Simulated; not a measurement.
# Where N_C puts its levels in the gap of SiC (P6_3mc), part 2 of 2

Aim: at which Fermi levels does N_C in SiC (P6_3mc) change its charge? The model is a cell of 108 host atoms with 1 C taken out and 1 N put in.

Place-levels on r2SCAN runs: charge-transition levels and formation energies with image-charge correction and potential alignment at the atomic sites; PAW set soft_1.

So far: Set-up; The runs of each charge state; place-levels, r2SCAN.

## 3. place-levels, r2SCAN (continued)

Levels between the charges placed, in eV above the valence top:

```
        gap (eV)  (+1/0)  (0/−1)
r2SCAN      2.37    2.41    2.41
```

Corrections by state:

```
charge  moment (μB)  image terms and alignment (eV)  band filling (eV)                                  ε used  over the lowest of its charge, as the program ranks them, band filling apart (eV)
    +1          0.0                           0.167                  -  principal values (10.43, 10.43, 10.95)                                                                              0.000
     0          1.0                           0.000             -0.007                                       -                                                                              0.000
    −1          0.0                           0.066             -0.312  principal values (10.43, 10.43, 10.95)                                                                              0.000
    −1          2.0                           0.041                  -  principal values (10.43, 10.43, 10.95)                                                                              0.059
```

The charged structures listed were also run neutral, and place-levels reads from each pair, by the potential or the spins, how wide the charge is by which they differ; that can be the carrier of either run.

```
charge  rms radius (Å)  spread where it is widest against the cell (Å)  wide from (Å)  reading
    +1             5.3                                            3.00           1.39     wide
    −1             6.2                                            3.10           1.39     wide
```

The neutral runs of these pairs need not share the spin of the lowest neutral state, and very wide values only mean spread over the cell.

From the program's caveats on the states, each cut to its opening words:

- charge +1: how wide its charge is, is not read beside other atoms or cores, and a band state would take no correction
- charge 0 (1 μB): a band-filling correction moves a carrier to the host's band edge, which changes its energy by -0.007 eV
- charge 0 (1 μB): its sublattices stand up to 0.0097 Å off the host's, which by the two runs' forces adds about +0.01 eV to its energy against the host's, and moves the band [...]
- charge 0 (1 μB): its moments are held at its close (magnetization.spin_locking), by a field of 0.042 eV a Bohr magneton, and its energy and levels are of the state that this [...]
- charge 0 (1 μB), −1 (2 μB): flagged: stability check not made
- charge −1: it parts from the run at its places by a charge that spreads by about 3.1 Å along one vector (1.4 Å or more is wide), by its potential at epsilon [7.09, 7.09, [...]
- charge −1: a band-filling correction moves a carrier to the host's band edge, which changes its energy by -0.312 eV
- charge −1: its alignment with the host at atomic sites is doubtful: the mean over the far sites moves by -0.1106 eV from their farther parts to their nearer, more than [...]
- charge −1: the host's ions (past the first shell or, of a walk that freed a part, those that it held) aren't shown at rest: they stand up to 0.043 Å off their sites, 0.51 [...]
- charge −1: its sublattices stand up to 0.0203 Å off the host's, which by the two runs' forces adds about +0.03 eV to its energy against the host's, and moves the band [...]
- charge −1 (2 μB): it parts from the run at its places by a charge that spreads by about 3.9 Å along one vector (1.4 Å or more is wide), by its potential at epsilon [7.09, 7.09, [...]
- charge −1 (2 μB): its alignment with the host at atomic sites is doubtful: the mean over the far sites moves by -0.1474 eV from their farther parts to their nearer, more than [...]
- charge −1 (2 μB): its sublattices stand up to 0.0195 Å off the host's, which by the two runs' forces adds about +0.03 eV to its energy against the host's, and moves the band [...]
- charge −1 (2 μB): its moments are held at its close (magnetization.spin_locking), by a field of 0.085 eV a Bohr magneton, and its energy and levels are of the state that this [...]

The host's formation energy from the elements is -0.356 eV per atom; it sets how far the chemical potentials can move.

Limit set by the element alone; other compounds of these elements are not counted. Chemical potentials from the elements' reference states: C 0.00 eV, Si -0.71 eV, N 0.00 eV. Formation energy by charge state (C-rich; gap 2.37 eV):

```
charge  at valence top (eV)  at conduction bottom (eV)  correction included (eV)
    +1                -2.15                       0.22                      0.17
     0                 0.26                       0.26                     -0.01
    −1                 2.67                       0.30                     -0.25
```

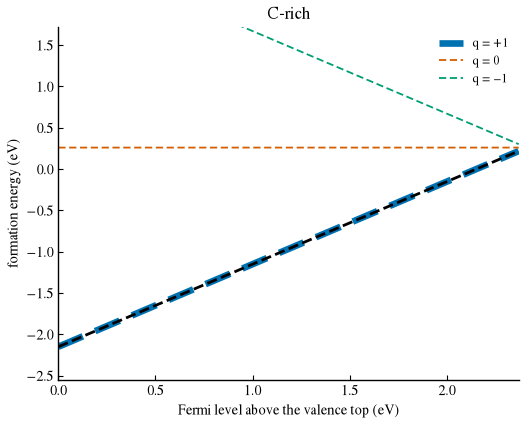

Formation energy against Fermi level; the thick line follows the lowest charge state.

Limit set by the element alone; other compounds of these elements are not counted. Chemical potentials from the elements' reference states: Si 0.00 eV, C -0.71 eV, N 0.00 eV. Formation energy by charge state (Si-rich; gap 2.37 eV):

```
charge  at valence top (eV)  at conduction bottom (eV)  correction included (eV)
    +1                -2.86                      -0.49                      0.17
     0                -0.45                      -0.45                     -0.01
    −1                 1.96                      -0.41                     -0.25
```

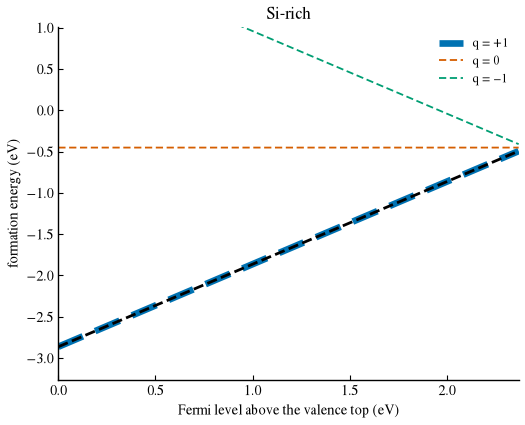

Formation energy against Fermi level; the thick line follows the lowest charge state.

Charge transition levels, in eV, zero at the valence-band top of the host:

```
     conduction bottom  valence top
N_C               2.37         0.00
```

```
       level  energy (eV)
N_C  (+1/−1)         2.41
```

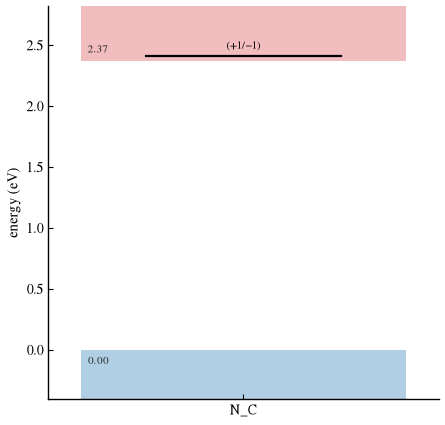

Charge transition levels. Shaded: valence and conduction bands.

## 4. The same at the relaxations' own k-points

The relaxations' own energies give the levels at their sampling, for comparison.

File levels.relax_mesh.yaml:

```yaml
host:
  run: host.relax.run
states: [qm1.relax.run, q0_M1.relax.run, qp1.relax.run, qm1_M2.relax.run]
chemical_potentials:
  C:
    energy: -251.553391
    dataset: "<sha256 of the dataset>"
  "N":
    energy: -384.814403
    dataset: "<sha256 of the dataset>"
```

Run with:

```bash
$ dft place-levels levels.relax_mesh.yaml -- --threads 4 --pin off --max-ram 15073MiB
```

Output:

```text
[...]
formation energy of charge +1: -2.123 eV with the Fermi level at the valence edge
formation energy of charge 0: +0.300 eV with the Fermi level at the valence edge
formation energy of charge -1: +2.690 eV with the Fermi level at the valence edge
  edges by r2scan, gap 2.378 eV; the host is sampled to repeats of 16.00 Å
[... the lines on each state left out ...]
```

The job ended after 0.19 s (4 threads of Arm Neoverse V1, shared host).

Levels between neighbouring charges, in eV above the valence top:

```
                        gap (eV)  (+1/0)  (0/−1)
one point at (¼, ¼, ¼)      2.38    2.42    2.39
  a 2×2×2 shifted mesh      2.37    2.41    2.41
```

Going from one point at (¼, ¼, ¼) to a 2×2×2 shifted mesh moves formation energies against the elements by up to 0.04 eV; band-filling terms, which differ between samplings, are in these energies.

## 5. What came out

| Quantity | Value |
| --- | --- |
| gap of the host | 2.37 eV (r2SCAN) |
| level (plus 1/0) | 2.41 eV above the valence top, past the conduction bottom, not a change between lowest states (2.42 eV above the valence top without the band-filling term) |
| level (0/minus 1) | 2.41 eV above the valence top, past the conduction bottom, not a change between lowest states (2.72 eV above the valence top without the band-filling term) |
| lowest of the charges placed, just above the valence top (0.02 eV) | +1 |
| lowest of the charges placed, just below the conduction bottom (0.02 eV) | +1 |
| lowest formation energy at mid-gap of the charges run, C-rich | -0.97 eV |
| lowest formation energy at mid-gap of the charges run, Si-rich | -1.68 eV |

**Reading.** Of the charges placed (−1, 0 and +1), +1 is the lowest from 0.02 eV above the valence top to 0.02 eV below the conduction bottom, a gap of 2.37 eV. Charges above +1 were not placed, so these runs say nothing of levels that involve them. States placed: +1 at 0 μB; 0 at 1 μB; −1 at 0 μB and 2 μB. Other spin states or structures, where not listed, weren't placed. The program finds carriers beyond a band edge of the host and adds a band-filling term at charge −1 (-0.31 eV); steps to such a charge show no bound level, and a defect level inside a band would be read the same way. N is taken at its element; compounds, which aren't counted here, bound the chemical potentials and would shift these formation energies. The lowest formation energy (Si-rich) is negative across the gap, so the defect would form by itself: these chemical potentials lie beyond what competing compounds allow, or the host is unstable against it. Going from one point at (¼, ¼, ¼) to a 2×2×2 shifted mesh moves formation energies against the elements by up to 0.04 eV; band-filling terms, which differ between samplings, are in these energies. The program doubts the alignment of potentials for at least one state, a sign that the cell is small. Keep in mind: r2SCAN makes the gap too small and tends to spread out bound carriers; where a gas molecule sets a chemical potential or the host's formation energy, its binding is uncorrected; force components of up to 0.33 eV/Å remain in a run at the final settings.

Comparison with the measured values:

| quantity | measured | r2SCAN |
| --- | --- | --- |
| band gap (least gap of the host) (eV) | 3.03 | 2.37 (-0.66 eV) |

Measured values from arxiv:1806.04908 (2018).

Verdict: The band gap is off by -0.66 eV: a clear miss. Local and semilocal functionals usually give gaps below the measured ones. Zero-point and thermal motion shift the measured gap.

[Logs are printed without paths, hosts, clocks, repeated set-up lines and the standing remarks that a program may print on its own settings, such as how far it seeks lower states.]

[Hosts, paths, dates, database ids (printed as entryN), source tags and the programs' standing remarks are cut or masked in the printed files.]

[Where a table of states has a column of steps, it counts the stored structures, which are thinned; the runs took as many ionic steps or more.]

[A defect's name tells the site on which it was built; relaxed atoms can leave that site.]

[For some hosts the program warned that the k-mesh of the response run may be too coarse for force constants and the static dielectric constant; such warnings are not shown here.]
